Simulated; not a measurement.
# Charge state −1 of Br_O in ZnO (P6_3mc), part 2 of 2

Wanted: the geometry of Br_O at charge −1 in ZnO (P6_3mc), and the states that it brings. We take a cell of 72 host atoms with 1 O taken out and 1 Br put in.

Plane-wave PAW DFT, r2SCAN; relaxation and single points of a defect supercell at fixed charge in a uniform background.

So far: The starting structure; Geometry, r2SCAN.

**2. Geometry, r2SCAN (continued)**

Level of this step: plane-wave PAW DFT, r2SCAN; relaxation of all atoms of a defect supercell at fixed charge in a uniform background; PAW set soft_1.

Relaxation path:

```
step  energy less that of the first step (eV)  largest force component (eV/Å)
   1                                   0.0000                         10.0224
   2                                  -4.8567                          3.7952
   3                                  -6.8863                          1.1114
   4                                  -7.1327                          0.0576
   5                                  -7.1327                          0.0580
   6                                  -7.1307                          0.1152
   7                                  -7.1353                          0.0170
```

Relaxation step 6 was tried and not accepted.

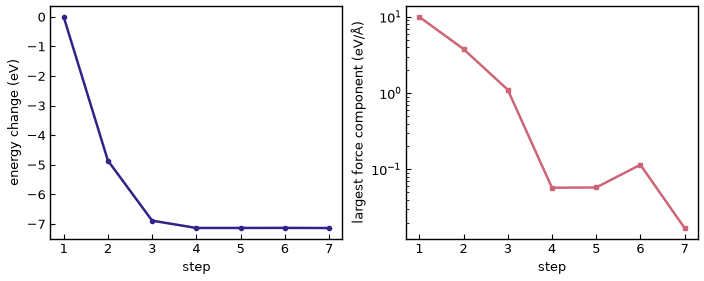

Energy and largest force along the relaxation.

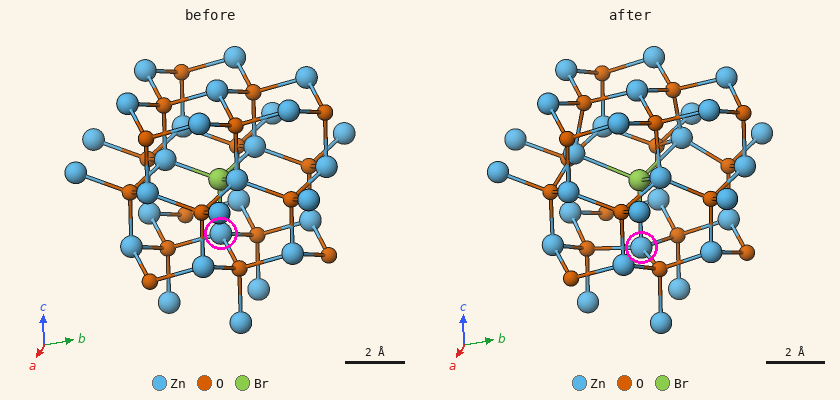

Before and after: the atoms that start within 5 Å of the centre. Zn33, which moves most, is ringed if it is among them.

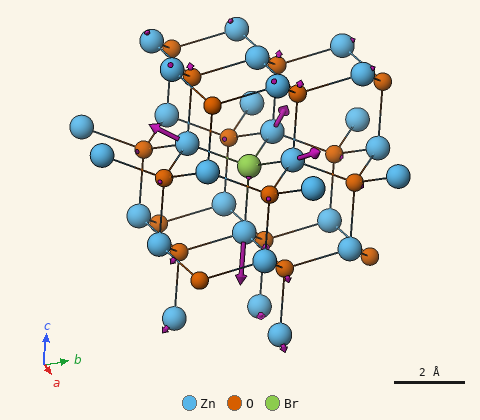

Displacements in the relaxation from the typed sites near the centre, exaggerated, the mean shift taken out; the longest in the cell stands for 0.59 Å.

The atoms that moved most (Å, from the sites as typed, ahead of the random displacement, the mean shift of all atoms taken out):

```
atom      dx      dy      dz  length
Zn33  -0.002   0.000  -0.588   0.588
Zn62   0.367   0.209   0.195   0.465
Zn30   0.000  -0.415   0.193   0.458
Zn38  -0.358   0.207   0.190   0.455
Zn58   0.061   0.031  -0.101   0.122
Zn26   0.002  -0.071  -0.098   0.121
Zn34  -0.056   0.031  -0.101   0.119
 O32  -0.005  -0.024   0.105   0.108
```

The largest force component ends at 0.0170 eV/Å, within the tolerance of 0.02 eV/Å. The energy fell by 7.14 eV, counted from the randomly displaced start.

Neighbours of Br35 at the end:

```
atom  distance (Å)
Zn30         2.448
Zn62         2.448
Zn38         2.452
Zn33         2.505
 O60         3.257
 O28         3.259
 O36         3.265
 O67         3.268
 O59         3.268
 O27         3.269
 O43         3.273
  O3         3.274
 O11         3.277
Zn37         3.323
```

**3. Single point**

The relaxed structure is kept and the sampling changed to a 2×2×2 shifted mesh. This run also reports how far each state near the gap is spread.

The sampling is now a 2×2×2 shifted mesh.

qm1.point/input.yaml

```yaml
crystal:
  checkpoint: "../qm1.relax.run"
  host: checkpoint
total_charge: -1
basis:
  ecutwfc: 500
  xc_grid: 2
hamiltonian:
  xc: r2scan
  pseudopotentials: { kind: paw, paw: { folder: soft_1 } }
kpoints:
  mp_grid: { grid: [2, 2, 2], shift: [0.5, 0.5, 0.5] }
scf:
  occupations: { method: fermi_dirac, width: 0.01 }
  max_iter: 100
output:
  forces: true
  eigenvalues: true
  charged_corrections:
    epsilon: [5.3, 5.3, 5.34]
    static_epsilon: [10.07, 10.07, 10.93]
    defect_position: [0.555556, 0.444444, 0.439946]
  eigenstates: { localisation: true }
  populations: true
  band_densities: [{ bands: [v1, v1] }, { bands: [c1, c1] }]
  write_density: true
  write_potential: true
  volumetric_format: npy
checkpoint:
  read: "../qm1.relax.run"
  write: "../qm1.point.run"
  compress: false
  write_wavefunctions: false
  write_every: 100000
```

On the command line:

```
$ dft run input.yaml --threads 4 --pin off --max-ram 15073MiB --backend cpu --events-out ev --progress --plain --runs-dir out
```

Numbers of over 12 decimals in the logs are rounded to 6 here.

The log of the run:

```text
[...]
crystal.checkpoint: the structure is that of <dir>, a `relax` run, at its step 7: its result, under r2scan at a charge of -1 e; 72 atoms read, 0 with a starting moment; crystal.structure_sha256 for this input is
[...]
Crystal: 72 atoms, lattice volume = 850.248 Å³
Basis set: ecut = 500 eV, 21561 PW (Γ), exchange–correlation on 144×144×160 points (8 copies of the dense FFT grid, shifted against one another)
Bands: 397, of which v1, the nominal top of the filled ones, is band 325 counted from 1 (324 counted from 0)
Symmetry: 1 space group operations
[...]
k-points: 4 of 8 (time reversal used)
[...]
Stability of the state it starts from, as read at its close in the unpolarized treatment: not read negative (Ritz values of 1 − χ₀K, real part plus size of imaginary part, from 0.98 to 1.1, by its mixing steps under no symmetry)
[...]
SCF iter   7: F=-142431.319178 eV  HF=-142431.319178 eV  |F-HF|=2.83e-8  |Δ(HF+E_count)|=   6.26e-9  Δρ=3.11e-6  dr2=6.82e-8  dr2_τ=6.16e-9  ethr=1.54e-11  ⟨swp⟩=10.0  Hψ=11312  notcnv=0
SCF 1 converged in 7 iterations: F = -142431.319178 eV  dr2 = 6.82e-8
[...]
SCF converged after 7 iterations
Free energy (F): -142431.319178 eV
[...]
Internal energy: -142431.319178 eV  (E = F + TS)
E sigma→0 (E₀):  -142431.319178 eV
Fermi energy:    10.122759 eV
[...]
--- Forces (eV/Å), atoms counted from 1 ---
  atom   1  Zn    -0.00967495     0.01365145     0.00117722
  atom   2  Zn     0.00492818    -0.00818614     0.01411517
  atom   3  O     -0.00596674    -0.00451175     0.00785621
  [... 7 atoms left out ...]
  atom  11  O      0.00345576     0.02655626     0.00982706
  [... 15 atoms left out ...]
  atom  27  O     -0.03221366    -0.00865264     0.00865047
  [... 2 atoms left out ...]
  atom  30  Zn     0.02337797     0.00740151     0.00790617
  [... 2 atoms left out ...]
  atom  33  Zn     0.00038861     0.00884984    -0.00593587
  [... 1 atom left out ...]
  atom  35  Br    -0.02225433     0.00353668    -0.01245028
  [... 1 atom left out ...]
  atom  37  Zn    -0.00172741     0.00067184     0.01242678
  atom  38  Zn     0.01990490    -0.00740246    -0.00215995
  [... 4 atoms left out ...]
  atom  43  O     -0.02485161    -0.01111215     0.01417408
  [... 18 atoms left out ...]
  atom  62  Zn    -0.00569394    -0.01813927     0.00501368
  [... 10 atoms left out ...]
  max |Σ_I F_I| component: 1.78e-2 eV/Å
[...]
F Makov-Payne    = n/a  (the rows are of the electrons' constant alone; dft place-levels tells what screens the charge)
[...]
--- Band table (eV) ---
[...]
[... further k-points left out ...]
--- Löwdin populations: 72 sites ---
  site symbol       q [e]
     0     Zn     10.5417
     1     Zn     10.5441
     2      O      7.3250
  [... 7 atoms left out ...]
    10      O      7.3254
  [... 15 atoms left out ...]
    26      O      7.3255
  [... 2 atoms left out ...]
    29     Zn     10.5864
  [... 2 atoms left out ...]
    32     Zn     10.5698
  [... 1 atom left out ...]
    34     Br      7.5912
  [... 1 atom left out ...]
    36     Zn     10.5542
    37     Zn     10.5879
  [... 4 atoms left out ...]
    42      O      7.3253
  [... 18 atoms left out ...]
    61     Zn     10.5868
  [... 10 atoms left out ...]
  spilling = 0.009300 (of n_electrons = 650.000000)
--- Band densities, each state counted as filled ---
  window                                       electrons  max residual (eV)  cut levels
  bands: [v1, v1]                               2.000000             2.6e-9           0
  bands: [c1, c1]                               2.000000             1.7e-4           0
```

Elapsed: 3.3 min, on 4 threads of Arm Neoverse V1, shared host; peak memory 7.4 GiB; 13 min of CPU time.

Under r2SCAN at a 2×2×2 shifted mesh the largest force component on this structure is 0.04 eV/Å.

States next to the filling edge at the first k-point, on the run's own zero (eigenstates.tsv). The participation number counts the atoms that a state is spread over, of 72; bands count from 0.

```
spin  band  energy (eV)  occupation  participation  largest share on  share
both   319        6.723        2.00           53.7               O44   0.04
both   320        6.732        2.00           55.0               O31   0.04
both   321        6.742        2.00           56.5               O47   0.04
both   322        6.879        2.00           57.9               O20   0.03
both   323        6.953        2.00           56.7               O23   0.03
both   324        9.739        2.00           70.2               O19   0.02
both   325       10.568        0.00           58.4               O19   0.03
both   326       10.664        0.00           58.8               O40   0.03
both   327       10.925        0.00           67.7              Zn18   0.02
both   328       11.507        0.00           57.5               O52   0.03
both   329       11.590        0.00           57.1              Zn38   0.03
```

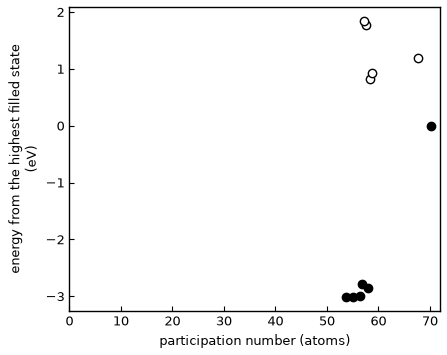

States next to the filling edge at the first k-point: energy against spread. Filled marks are occupied, open marks empty.

Under r2SCAN at the first k-point of a 2×2×2 shifted mesh, the highest filled state is spread over 70 of 72 atoms, and the lowest empty one, 0.83 eV above it, is spread over 58 of 72 atoms.

Valence electrons by atom (Löwdin), nearest atoms first, with the excess over far atoms of the same element, which can also hold differences between inequivalent host sites (the log counts sites from 0):

```
atom  distance from the centre (Å)  electrons  excess
Br35                          0.06      7.591       -
Zn30                          2.42     10.586   0.034
Zn38                          2.43     10.588   0.036
Zn62                          2.44     10.587   0.035
Zn33                          2.57     10.570   0.018
Zn37                          3.26     10.554   0.002
  O3                          3.26      7.325  -0.003
 O27                          3.27      7.326  -0.003
```

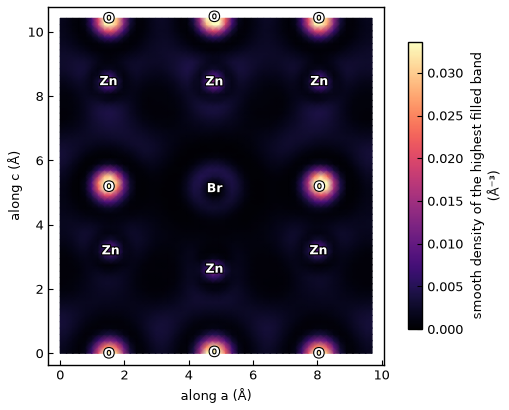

Smooth density of the highest filled band in the ac plane at fractional y = 0.444, through the centre, with atoms of Zn and O and Br within 0.45 Å of it.

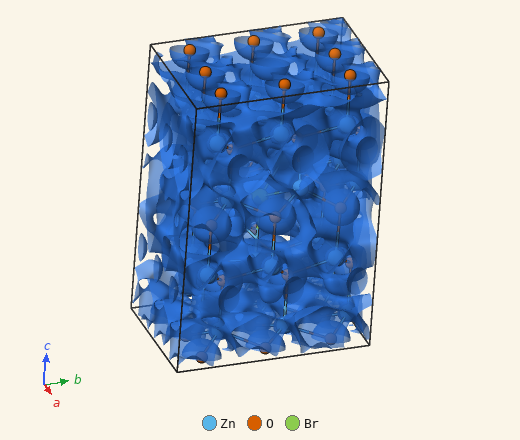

Surface of smooth density of the highest filled band = 0.002 Å⁻³, which holds about 70 % of the integral of its size.

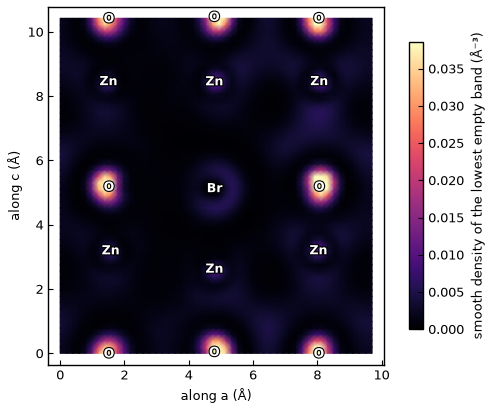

Smooth density of the lowest empty band in the ac plane at fractional y = 0.444, through the centre, with atoms of Zn and O and Br within 0.45 Å of it.

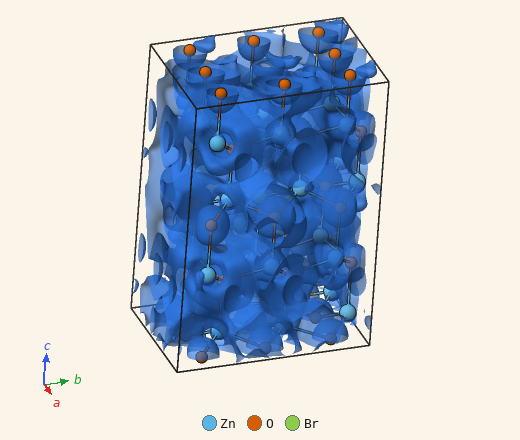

Surface of smooth density of the lowest empty band = 0.002 Å⁻³, which holds about 70 % of the integral of its size.

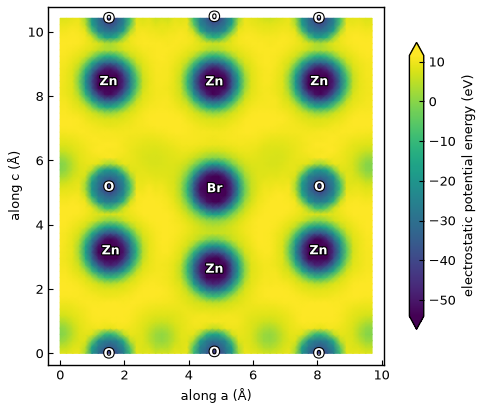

Electrostatic potential energy in the ac plane at fractional y = 0.444, through the centre, with atoms of Zn and O and Br within 0.45 Å of it. With pseudopotentials it is smooth inside the atoms' cores, unlike the true potential.

**4. What came out**

| Item | Value |
| --- | --- |
| charge | −1 |
| total moment | none, the run has no spin polarisation |
| energy gained in the first finished relaxation of this state as set up | 7.14 eV, from the randomly displaced start |
| largest displacement from the ideal sites | 0.59 Å |
| neighbours of Br35 | Zn 2.45, Zn 2.45, Zn 2.45, Zn 2.50, O 3.26, O 3.26, O 3.27, O 3.27, O 3.27, O 3.27, O 3.27, O 3.27, O 3.28 Å |
| move of Br35 off its site | 0.06 Å |
| highest filled state at the first k-point | spread over 70 of 72 atoms |
| lowest empty state at the first k-point | 0.83 eV above it, spread over 58 of 72 atoms |

In words: At charge −1 the cell relaxes by 7.14 eV from its start (a figure that depends in part on that start) in its first finished relaxation; after the last one (r2SCAN) atoms stand up to 0.59 Å from the ideal sites; at the first k-point the highest filled state is spread over 70 of 72 atoms and the lowest empty one lies 0.83 eV above it. The energy fell by 7.135 eV from the randomly displaced start; against the sites as typed, Zn33 ends farthest off, by 0.59 Å, once the mean shift is taken out. Limits: r2SCAN makes the gap too small and tends to spread out bound carriers.

[Logs are printed without paths, hosts, clocks, repeated set-up lines and the standing remarks that a program may print on its own settings, such as how far it seeks lower states.]

[Hosts, paths, dates, database ids (printed as entryN), source tags and the programs' standing remarks are cut or masked in the printed files.]

[A defect's name tells the site on which it was built; relaxed atoms can leave that site.]

[For some hosts the program warned that the k-mesh of the response run may be too coarse for force constants and the static dielectric constant; such warnings are not shown here.]
